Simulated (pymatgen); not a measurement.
# Site occupancy in a powder pattern: Na for Cs in CsMnFeF₆

CsMnFeF₆ (space group Imma, No. 74), with a = 7.600 Å, b = 7.632 Å and c = 10.806 Å (computed by DFT). Kinematic patterns for neutrons of 1.622 Å, with 40 % of the Cs atoms replaced at random by Na. Each pattern is scaled to its strongest line.

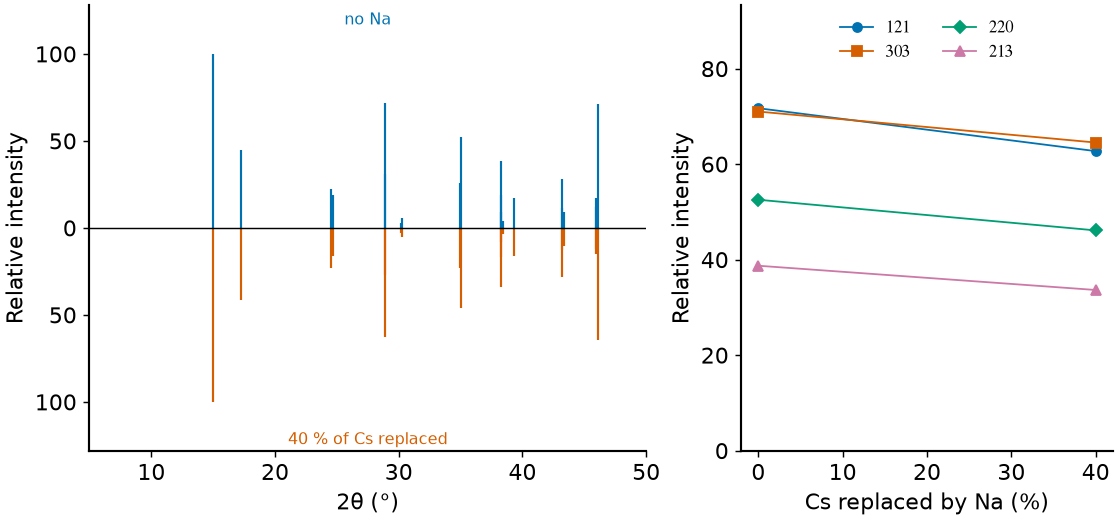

(121) at 28.88° changes most, from 72 % of the strongest line to 63 %. For neutrons Cs has a scattering length of 5.4 fm and Na one of 3.6 fm, so the site's average goes to 4.7 fm. The cell was kept fixed, so the lines stay where they are; in a real solid solution the lattice constants would change too and shift them. Whether CsMnFeF₆ takes this structure at room conditions isn't tested here.

Measured cost of the runs behind these results (pymatgen, neutron powder pattern, CsMnFeF6): 2 runs, 1.2 to 1.4 s each, on 1 thread of Arm Neoverse V2, shared host.
